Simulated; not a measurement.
# MoPt (Pmma): bands and what follows from them

Aim: the bands of MoPt (Pmma) near the Fermi level, with what follows from them: the Fermi surface and transport coefficients.

Computed with an electronic-structure code (DFT r²SCAN, scalar-relativistic, plane waves, PAW, unless a step's input says otherwise).

6 further runs of the same task are left out: 6 set aside as unsound or not needed.

## 1. The system as given

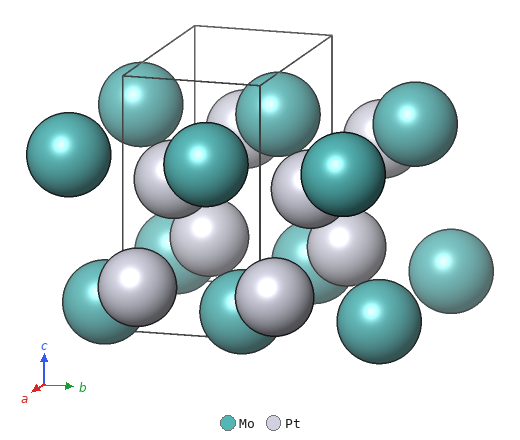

The starting structure, seen slightly off an axis (molybdenum teal, platinum light grey). 2×2×1 cells are drawn. Atoms on the faces are drawn again on the opposite ones.

Structure file:

```
Mo Pt
1.0
     4.47661    0.00000    0.00000
     0.00000    2.73373    0.00000
     0.00000    0.00000    4.95840
Mo Pt
2 2
Direct
  0.25000 0.00000 0.16175
  0.75000 0.00000 0.83825
  0.25000 0.50000 0.66273
  0.75000 0.50000 0.33727
```

The cell is the database one, not relaxed. An earlier run on this cell at r²SCAN gave -0.91 GPa at 15.170 Å³/atom (8×12×8 mesh), a metal on this mesh.

## 2. Bands on a fine mesh, Fermi surface

input.yaml reads:

```yaml
crystal:
  lattice:
    - [4.4766142177, 0.0, 0.0]
    - [0.0, 2.733734545, 0.0]
    - [0.0, 0.0, 4.958401711]
  atoms:
    - { symbol: Mo, position: [0.25, 0.0, 0.16175037] }
    - { symbol: Mo, position: [0.75, 0.0, 0.83824963] }
    - { symbol: Pt, position: [0.25, 0.5, 0.66272895] }
    - { symbol: Pt, position: [0.75, 0.5, 0.33727105] }
basis:
  ecutwfc: 500
  ecutrho_ratio: 4
kpoints:
  mp_grid: { grid: [8, 12, 8] }
hamiltonian:
  xc: r2scan
scf:
  occupations: { method: gaussian, width: 0.05 }
output:
  forces: true
  stress: true
  eigenvalues: true
  eigenstates:
    nscf_kmesh: { grid: [10, 16, 10] }
    de_dk: true
    e_range: [-2.5, 2.5]
  write_density: true
  write_potential: true
  elf: true
  volumetric_format: npy
```

Started as:

```sh
$ dft run input.yaml --threads 4 --pin off --max-ram 9216MiB --backend cpu --events-out ev --progress --plain --runs-dir out
```

What it wrote:

```text
Warning: RAYON_NUM_THREADS=4 ignored (pool sized by the plan → 4); use --threads N
Engine: dft, aarch64-unknown-linux-gnu
Pseudopotentials: kind: paw
Pseudopotential: Mo, paw, valence charge 14, recommended cutoff 500 eV (meta_gga), Mo.paw
Pseudopotential: Pt, paw, valence charge 18, recommended cutoff 500 eV (meta_gga), Pt.paw
Functional definition: r2SCAN
  parameter k0 = 0.174
  parameter k1 = 0.065
  parameter a1 = 4.9479
  exchange = r2scan_x(k0 = k0, k1 = k1, a1 = a1)
  correlation = r2scan_c
Crystal: 4 atoms, lattice volume = 60.680 Å³
Basis set: ecut = 500 eV, 1503 PW (Γ), exchange–correlation on 144×80×160 points (64 copies of the dense FFT grid, shifted against one another)
Bands: 39, of which v1, the nominal top of the filled ones, is band 32 counted from 1 (31 counted from 0)
Symmetry: 8 space group operations
Space group: Pmma (ITA 51), of the structure as read, at distance tolerance 3.9e-5 Å
k-points: 175 of 768
Non-local potential: Mo, projectors of the file, l = 0: 3, l = 1: 2, l = 2: 2, l = 3: 1
Non-local potential: Pt, projectors of the file, l = 0: 3, l = 1: 2, l = 2: 2, l = 3: 1
PAW form: soft (Blöchl's): semilocal exchange-correlation on the pseudo side does not see the compensation charge
PAW frozen core: Mo, regenerated for the run's functional (the file was generated under x = pbe(κ = 0.804, μ = 0.2195149727645171), c = pbe(β = 0.06672455060314922))
PAW frozen core: Pt, regenerated for the run's functional (the file was generated under x = pbe(κ = 0.804, μ = 0.2195149727645171), c = pbe(β = 0.06672455060314922))
PAW one-centre angular grid: Mo, 590 points (default); XC on 160 Gauss nodes
PAW one-centre angular grid: Pt, 590 points (default); XC on 160 Gauss nodes
Initial density: superposition of atomic densities (neutral atoms: chi_scale 0, normalization atom), corrected by the library's trained network
Initial wavefunctions: pseudopotential atomic-orbital guess
Functional: x = r2scan, c = r2scan; τ floored in thin density (d = 2e-4 eV/Å³)
SCF iter   1: F=—  HF=-35010.136792 eV  |F-HF|=—  |Δ(HF+E_count)|=         —  Δρ=1.73e-2  dr2=2.93e-1  dr2_τ=1.05e-1  ethr=1.77e-3  ⟨swp⟩=6.1  Hψ=24498  notcnv=0  defer=18
preconditioner: auto → Kerker (q_TF=auto, 2.753 Å⁻¹)  [metal: Δε(μ)=0.008 eV  Ē_g=6.374 eV  σ=0.050 eV  W_gap=0.09  n_scr=20 (ndim 8)  ℏωp=27.0 eV  f_vac=0.000  D(μ)=3.57/eV (n_scr^D=38)]
SCF iter   2: F=—  HF=-35010.152996 eV  |F-HF|=—  |Δ(HF+E_count)|=   1.62e-2  Δρ=8.13e-3  dr2=2.39e-2  dr2_τ=2.08e-2  ethr=4.57e-4  ⟨swp⟩=2.1  Hψ=9453  notcnv=0  defer=268
SCF iter   3: F=—  HF=-35010.157048 eV  |F-HF|=—  |Δ(HF+E_count)|=   4.05e-3  Δρ=4.72e-3  dr2=3.91e-3  dr2_τ=3.23e-4  ethr=3.73e-5  ⟨swp⟩=2.2  Hψ=8517  notcnv=0  defer=268
SCF iter   4: F=—  HF=-35010.160695 eV  |F-HF|=—  |Δ(HF+E_count)|=   3.65e-3  Δρ=5.48e-4  dr2=1.21e-4  dr2_τ=1.44e-5  ethr=6.11e-6  ⟨swp⟩=2.0  Hψ=10403  notcnv=0  defer=268
SCF iter   5: F=—  HF=-35010.160739 eV  |F-HF|=—  |Δ(HF+E_count)|=   4.38e-5  Δρ=1.94e-4  dr2=1.80e-5  dr2_τ=1.94e-6  ethr=1.88e-7  ⟨swp⟩=2.0  Hψ=9584  notcnv=0  defer=268
SCF iter   6: F=—  HF=-35010.160753 eV  |F-HF|=—  |Δ(HF+E_count)|=   1.44e-5  Δρ=5.02e-5  dr2=1.76e-6  dr2_τ=3.71e-8  ethr=2.82e-8  ⟨swp⟩=2.0  Hψ=9338  notcnv=0  defer=268
SCF iter   7: F=—  HF=-35010.160762 eV  |F-HF|=—  |Δ(HF+E_count)|=   8.99e-6  Δρ=1.48e-5  dr2=2.22e-7  dr2_τ=9.92e-9  ethr=2.74e-9  ⟨swp⟩=2.0  Hψ=9347  notcnv=0  defer=268
SCF iter   8: F=—  HF=-35010.160762 eV  |F-HF|=—  |Δ(HF+E_count)|=   1.31e-7  Δρ=2.57e-6  dr2=3.17e-9  dr2_τ=2.46e-10  ethr=3.47e-10  ⟨swp⟩=2.0  Hψ=9351  notcnv=0  defer=268
SCF iter   9: F=—  HF=-35010.160762 eV  |F-HF|=—  |Δ(HF+E_count)|=   4.01e-9  Δρ=7.88e-7  dr2=2.61e-10  dr2_τ=2.87e-11  ethr=4.95e-12  ⟨swp⟩=2.3  Hψ=11497  notcnv=0  defer=268
SCF iter  10: F=-35010.160762 eV  HF=-35010.160762 eV  |F-HF|=2.18e-11  |Δ(HF+E_count)|=  2.04e-10  Δρ=1.34e-7  dr2=7.29e-12  dr2_τ=1.27e-12  ethr=1.00e-12  ⟨swp⟩=8.9  Hψ=36163  notcnv=0
SCF 1 converged in 10 iterations: F = -35010.160762 eV  dr2 = 7.29e-12
NSCF: frozen V_eff on 324 k-points
SCF converged after 10 iterations
Free energy (F): -35010.160762 eV
Harris-Foulkes:  -35010.160762 eV  (|F-HF|=2.18e-11)
Internal energy: -35010.156933 eV  (E = F + TS)
E sigma→0 (E₀):  -35010.158848 eV
Entropy (-TS):   -0.003829 eV (-0.957 meV/atom)
Fermi energy:    22.707054 eV
--- Per-component energies (eV) ---
  E_band       = -431.543689
  E_kinetic    = 2155.966608
  E_local      = -4592.156505  (includes V_loc(G=0)·N_el)
  E_nonlocal   = 683.494026
  E_hartree    = 1659.164056
  E_xc         = -859.737579
  E_vxc        = -1191.519900  (∫ρ·V_xc dr)
  E_paw        = -25392.657013  (= ΣΔE_a)
  E_vpaw       = -883.121362  (= ΣTr[D̂ρ^β])
  E_aug_tail   = 0.000318  (compensation charges beyond the density's cutoff)
  E_vtau       = 77.465083  (kinetic-family band-sum trace: ∫τ·v_τ [+ j·A + Jᵃ·Aᵃ] dr)
  E_ewald      = -8663.325446
  E_core_change = -0.905396  (= ΣΔE_core)
  E_smearing   = -0.003829  (= −TS)
  E_closure    = 0.000000  (closes the sum)
  Σ components = -35010.160762   (vs F -35010.160762, Δ=0.00e0)
--- Forces (eV/Å), atoms counted from 1 ---
  atom   1  Mo    -0.00000000    -0.00000000     0.01818301
  atom   2  Mo     0.00000000     0.00000000    -0.01818301
  atom   3  Pt    -0.00000000    -0.00000000     0.03332481
  atom   4  Pt     0.00000000     0.00000000    -0.03332481
  max |Σ_I F_I| component: 0.00e0 eV/Å
--- Stress (GPa, compression-positive) ---
       -0.740895       0.000000      -0.000000
        0.000000      -1.144004      -0.000000
       -0.000000      -0.000000      -0.845968
  P = ⅓ Tr σ = -0.9103 GPa (-9.103 kbar)
--- Band table (eV; the first three rows and the last of 175) ---
  k-point 0: bands = ["-78.6724", "-78.6587", "-40.5587", "-40.4452", "-32.3657", "-32.2871", "-32.2067", "-32.1857", "-32.1149", "-32.0910", "-14.1060", "-14.0070", "-13.7478", "-13.5155", "-13.3577", "-13.2757", "12.9305", "15.2723", "15.6924", "16.2613", "16.4440", "18.8233", "19.0343", "19.0915", "19.2367", "19.4139", "19.8981", "20.2086", "20.3093", "20.7949", "20.8374", "21.1731", "23.0050", "24.3228", "24.5959", "24.8215", "25.4090", "25.7428", "26.8291"]
  k-point 1: bands = ["-78.6724", "-78.6587", "-40.5590", "-40.4453", "-32.3656", "-32.2866", "-32.2060", "-32.1858", "-32.1149", "-32.0910", "-14.1060", "-14.0076", "-13.7521", "-13.5157", "-13.3579", "-13.2757", "13.0618", "15.3429", "15.7467", "16.2740", "16.5288", "18.5733", "19.0608", "19.1931", "19.2202", "19.4794", "19.9537", "20.1750", "20.2715", "20.5756", "20.8318", "21.1010", "22.3689", "24.5961", "24.6914", "25.1465", "25.2329", "25.6876", "25.7549"]
  k-point 2: bands = ["-78.6724", "-78.6587", "-40.5595", "-40.4455", "-32.3652", "-32.2855", "-32.2045", "-32.1863", "-32.1148", "-32.0911", "-14.1058", "-14.0090", "-13.7626", "-13.5163", "-13.3586", "-13.2757", "13.4302", "15.4706", "15.9039", "16.3218", "16.7672", "18.1040", "19.1279", "19.1322", "19.2320", "19.6517", "20.0904", "20.0964", "20.1731", "20.2162", "20.6988", "20.8941", "21.6341", "24.3681", "24.4333", "24.5965", "24.8200", "25.7835", "26.4943"]
  k-point 174: bands = ["-78.6499", "-78.6499", "-40.3813", "-40.3813", "-32.4173", "-32.4173", "-32.3056", "-32.3056", "-32.1541", "-32.1541", "-14.2972", "-14.2972", "-13.9738", "-13.9738", "-13.4911", "-13.4911", "15.7156", "15.7156", "15.7623", "15.7623", "17.2790", "17.2790", "17.3475", "17.3475", "20.1491", "20.1491", "22.0497", "22.0497", "22.1299", "22.1299", "23.3465", "23.3465", "23.3492", "23.3492", "25.1288", "25.1288", "25.9128", "25.9128", "26.7184"]
--- Fermi surface from the table of eigenstates, both spin states counted (twice the sheets' area in a run without spin) ---
  How far the three rows differ hints at the mesh's error and does not bound it.
  reading                E - E_F (eV)   area (Å⁻²)  resistivity times mean free path along x, y, z (Ω·m²), under one mean free path over the surface
  by tetrahedra               -0.0168       28.447  9.6207e-16  7.8177e-16  2.1146e-15
  by the states' slopes  not read: the table lacks a row of a band that the level cuts (widen output.eigenstates.e_range, raise output.eigenstates.top_band)
  on every second point       -0.0633       24.969  1.2457e-15  8.3425e-16  2.2283e-15
```

It took 27 s on 4 threads of Arm Neoverse V2, shared host; peak memory 0.97 GiB.

Read off: volume 15.170 Å³/atom, pressure -0.91 GPa, no gap.

Bands that cross the Fermi level on the 10×16×10 mesh (edges cut at 2.5 eV from it):

| spin | band | lowest (eV) | highest (eV) |
| --- | --- | --- | --- |
| both | 30 | -2.49 | 0.25 |
| both | 31 | -2.44 | 0.64 |
| both | 32 | -2.28 | 0.99 |
| both | 33 | -1.59 | 1.51 |

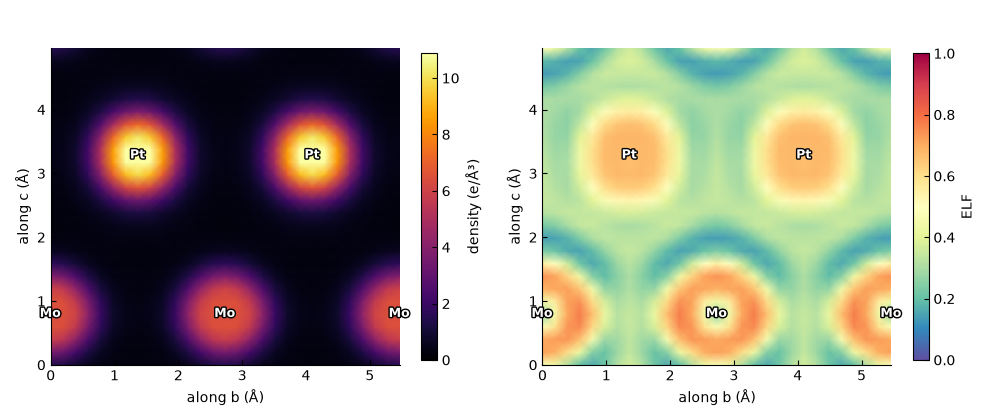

Density (left) and ELF (right) in a lattice plane of the grid's cell (edges 2.73 and 4.96 Å, at 0.250 of the third edge), which holds Mo and Pt. Only atoms in the plane are labelled. Both are smooth fields of the valence electrons: close to the nuclei they are not physical.

## 3. States of the whole zone by energy, transport at constant relaxation time

Edit input.yaml of step 2 so:

```diff
@@ -23,9 +23,2 @@
   eigenvalues: true
-  eigenstates:
-    nscf_kmesh: { grid: [10, 16, 10] }
-    de_dk: true
-    e_range: [-2.5, 2.5]
-  write_density: true
-  write_potential: true
-  elf: true
-  volumetric_format: npy
+  states_by_energy: { minimum_broadening: 0.05 }
```

Started as:

```sh
$ dft run input.yaml --threads 4 --pin off --max-ram 9216MiB --backend cpu --events-out ev --progress --plain --runs-dir out
```

What it wrote:

```text
Warning: RAYON_NUM_THREADS=4 ignored (pool sized by the plan → 4); use --threads N
[... 10 set-up lines as earlier in the session ...]
Crystal: 4 atoms, lattice volume = 60.680 Å³
Basis set: ecut = 500 eV, 1503 PW (Γ), exchange–correlation on 144×80×160 points (64 copies of the dense FFT grid, shifted against one another)
Bands: 39, of which v1, the nominal top of the filled ones, is band 32 counted from 1 (31 counted from 0)
[... 2 set-up lines as earlier in the session ...]
k-points: 175 of 768
[... 10 set-up lines as earlier in the session ...]
SCF iter   1: F=—  HF=-35010.136792 eV  |F-HF|=—  |Δ(HF+E_count)|=         —  Δρ=1.73e-2  dr2=2.93e-1  dr2_τ=1.05e-1  ethr=1.77e-3  ⟨swp⟩=6.1  Hψ=24498  notcnv=0  defer=18
preconditioner: auto → Kerker (q_TF=auto, 2.753 Å⁻¹)  [metal: Δε(μ)=0.008 eV  Ē_g=6.374 eV  σ=0.050 eV  W_gap=0.09  n_scr=20 (ndim 8)  ℏωp=27.0 eV  f_vac=0.000  D(μ)=3.57/eV (n_scr^D=38)]
SCF iter   2: F=—  HF=-35010.152996 eV  |F-HF|=—  |Δ(HF+E_count)|=   1.62e-2  Δρ=8.13e-3  dr2=2.39e-2  dr2_τ=2.08e-2  ethr=4.57e-4  ⟨swp⟩=2.1  Hψ=9453  notcnv=0  defer=268
SCF iter   3: F=—  HF=-35010.157048 eV  |F-HF|=—  |Δ(HF+E_count)|=   4.05e-3  Δρ=4.72e-3  dr2=3.91e-3  dr2_τ=3.23e-4  ethr=3.73e-5  ⟨swp⟩=2.2  Hψ=8517  notcnv=0  defer=268
SCF iter   4: F=—  HF=-35010.160695 eV  |F-HF|=—  |Δ(HF+E_count)|=   3.65e-3  Δρ=5.48e-4  dr2=1.21e-4  dr2_τ=1.44e-5  ethr=6.11e-6  ⟨swp⟩=2.0  Hψ=10403  notcnv=0  defer=268
SCF iter   5: F=—  HF=-35010.160739 eV  |F-HF|=—  |Δ(HF+E_count)|=   4.38e-5  Δρ=1.94e-4  dr2=1.80e-5  dr2_τ=1.94e-6  ethr=1.88e-7  ⟨swp⟩=2.0  Hψ=9584  notcnv=0  defer=268
SCF iter   6: F=—  HF=-35010.160761 eV  |F-HF|=—  |Δ(HF+E_count)|=   2.22e-5  Δρ=5.02e-5  dr2=1.76e-6  dr2_τ=3.71e-8  ethr=2.82e-8  ⟨swp⟩=2.0  Hψ=9338  notcnv=0  defer=268
SCF iter   7: F=—  HF=-35010.160762 eV  |F-HF|=—  |Δ(HF+E_count)|=   1.17e-6  Δρ=1.48e-5  dr2=2.23e-7  dr2_τ=9.93e-9  ethr=2.74e-9  ⟨swp⟩=2.0  Hψ=9347  notcnv=0  defer=268
SCF iter   8: F=-35010.160762 eV  HF=-35010.160762 eV  |F-HF|=2.59e-9  |Δ(HF+E_count)|=   1.31e-7  Δρ=2.60e-6  dr2=3.23e-9  dr2_τ=2.92e-10  ethr=1.56e-10  ⟨swp⟩=8.5  Hψ=24561  notcnv=0
SCF 1 converged in 8 iterations: F = -35010.160762 eV  dr2 = 3.23e-9
NSCF: frozen V_eff on 8 k-points
SCF converged after 8 iterations
Free energy (F): -35010.160762 eV
Harris-Foulkes:  -35010.160762 eV  (|F-HF|=2.59e-9)
Internal energy: -35010.156933 eV  (E = F + TS)
E sigma→0 (E₀):  -35010.158848 eV
Entropy (-TS):   -0.003829 eV (-0.957 meV/atom)
Fermi energy:    22.707040 eV
--- Per-component energies (eV) ---
  E_band       = -431.544734
  E_kinetic    = 2155.966989
  E_local      = -4592.158137  (includes V_loc(G=0)·N_el)
  E_nonlocal   = 683.494585
  E_hartree    = 1659.165057
  E_xc         = -859.737577
  E_vxc        = -1191.519901  (∫ρ·V_xc dr)
  E_paw        = -25392.657326  (= ΣΔE_a)
  E_vpaw       = -883.121650  (= ΣTr[D̂ρ^β])
  E_aug_tail   = 0.000318  (compensation charges beyond the density's cutoff)
  E_vtau       = 77.465088  (kinetic-family band-sum trace: ∫τ·v_τ [+ j·A + Jᵃ·Aᵃ] dr)
  E_ewald      = -8663.325446
  E_core_change = -0.905396  (= ΣΔE_core)
  E_smearing   = -0.003829  (= −TS)
  E_closure    = 0.000000  (closes the sum)
  Σ components = -35010.160762   (vs F -35010.160762, Δ=0.00e0)
--- Forces (eV/Å), atoms counted from 1 ---
  atom   1  Mo    -0.00000000    -0.00000000     0.01817023
  atom   2  Mo     0.00000000     0.00000000    -0.01817023
  atom   3  Pt    -0.00000000    -0.00000000     0.03332819
  atom   4  Pt     0.00000000     0.00000000    -0.03332819
  max |Σ_I F_I| component: 0.00e0 eV/Å
--- Stress (GPa, compression-positive) ---
       -0.740943       0.000000      -0.000000
        0.000000      -1.143945      -0.000000
       -0.000000      -0.000000      -0.846140
  P = ⅓ Tr σ = -0.9103 GPa (-9.103 kbar)
--- Band table (eV; the first three rows and the last of 175) ---
  k-point 0: bands = ["-78.6724", "-78.6587", "-40.5588", "-40.4452", "-32.3658", "-32.2871", "-32.2067", "-32.1857", "-32.1150", "-32.0910", "-14.1061", "-14.0070", "-13.7479", "-13.5155", "-13.3577", "-13.2757", "12.9305", "15.2723", "15.6924", "16.2613", "16.4439", "18.8233", "19.0343", "19.0915", "19.2367", "19.4139", "19.8981", "20.2085", "20.3093", "20.7949", "20.8374", "21.1731", "23.0050", "24.3228", "24.5959", "24.8215", "25.4089", "25.7428", "26.8291"]
  k-point 1: bands = ["-78.6724", "-78.6587", "-40.5590", "-40.4453", "-32.3656", "-32.2867", "-32.2061", "-32.1859", "-32.1149", "-32.0910", "-14.1060", "-14.0077", "-13.7522", "-13.5158", "-13.3580", "-13.2757", "13.0618", "15.3429", "15.7466", "16.2740", "16.5288", "18.5733", "19.0608", "19.1931", "19.2201", "19.4794", "19.9537", "20.1750", "20.2715", "20.5756", "20.8318", "21.1010", "22.3689", "24.5961", "24.6914", "25.1465", "25.2329", "25.6876", "25.7548"]
  k-point 2: bands = ["-78.6724", "-78.6587", "-40.5595", "-40.4455", "-32.3652", "-32.2855", "-32.2046", "-32.1863", "-32.1148", "-32.0911", "-14.1058", "-14.0090", "-13.7626", "-13.5163", "-13.3586", "-13.2757", "13.4302", "15.4706", "15.9039", "16.3218", "16.7672", "18.1040", "19.1279", "19.1322", "19.2320", "19.6517", "20.0904", "20.0964", "20.1731", "20.2162", "20.6988", "20.8940", "21.6340", "24.3681", "24.4333", "24.5965", "24.8200", "25.7835", "26.4943"]
  k-point 174: bands = ["-78.6499", "-78.6499", "-40.3813", "-40.3813", "-32.4173", "-32.4173", "-32.3056", "-32.3056", "-32.1542", "-32.1542", "-14.2972", "-14.2972", "-13.9738", "-13.9738", "-13.4912", "-13.4912", "15.7156", "15.7156", "15.7623", "15.7623", "17.2790", "17.2790", "17.3475", "17.3475", "20.1491", "20.1491", "22.0497", "22.0497", "22.1299", "22.1299", "23.3465", "23.3465", "23.3492", "23.3492", "25.1288", "25.1288", "25.9128", "25.9128", "26.7183"]
```

It took 4.1 min on 4 threads of Arm Neoverse V2, shared host; peak memory 1.2 GiB.

In short: volume 15.170 Å³/atom, pressure -0.91 GPa, metallic.

A script then sums the file of states by energy over Fermi windows, for rigid-band transport at a constant relaxation time τ. Negative carriers are holes, and the chemical potential counts from the run's Fermi level:

| T (K) | electrons added (10¹⁹ cm⁻³) | chemical potential (eV) | σ/τ xx (10²⁰/Ω m s) | Seebeck xx (μV/K) | Seebeck zz (μV/K) | Lorenz xx (10⁻⁸ V²/K²) |
| --- | --- | --- | --- | --- | --- | --- |
| 600 | 0 | -0.014 | 5.65 | 9 | 10 | 2.34 |
| 600 | 1 | -0.013 | 5.65 | 9 | 10 | 2.34 |
| 600 | -1 | -0.014 | 5.65 | 9 | 10 | 2.34 |
| 600 | 10 | -0.011 | 5.64 | 9 | 10 | 2.33 |
| 600 | -10 | -0.016 | 5.66 | 8 | 10 | 2.34 |
| 600 | 100 | 0.008 | 5.58 | 10 | 8 | 2.32 |
| 600 | -100 | -0.037 | 5.71 | 7 | 12 | 2.36 |
| 900 | 0 | -0.021 | 5.6 | 14 | 15 | 2.38 |
| 900 | 1 | -0.021 | 5.6 | 14 | 15 | 2.38 |
| 900 | -1 | -0.021 | 5.6 | 14 | 15 | 2.38 |
| 900 | 10 | -0.018 | 5.59 | 14 | 15 | 2.38 |
| 900 | -10 | -0.023 | 5.61 | 14 | 16 | 2.38 |
| 900 | 100 | 0.002 | 5.52 | 15 | 13 | 2.38 |
| 900 | -100 | -0.044 | 5.68 | 14 | 18 | 2.40 |

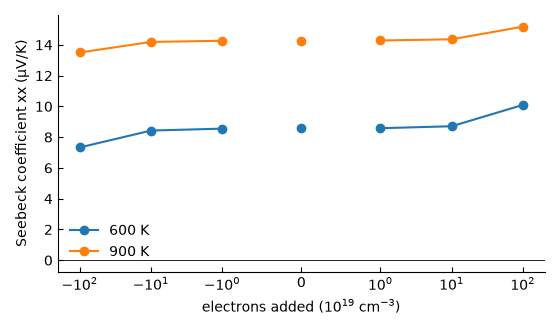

Seebeck coefficient against doping.

## 4. Summary of results

| quantity | value |
| --- | --- |
| Fermi-surface area, spins summed | 28.45 Å⁻² |
| resistivity × mean free path, xx and zz | 0.96, 2.11 × 10⁻¹⁵ Ω m² |
| largest S²σ/τ along x | at 900 K with 100 × 10¹⁹ cm⁻³ electrons, S = 15 μV/K |

On the fine mesh the Fermi surface has sheets from 4 bands. Among the cases computed, S²σ/τ along x is largest at 900 K for electron doping of 100 × 10¹⁹ cm⁻³. That is the edge of the range tried, not a located peak. Spin–orbit coupling is left out, though the cell holds Pt; in elements this heavy it can shift levels and gaps by tenths of an eV.
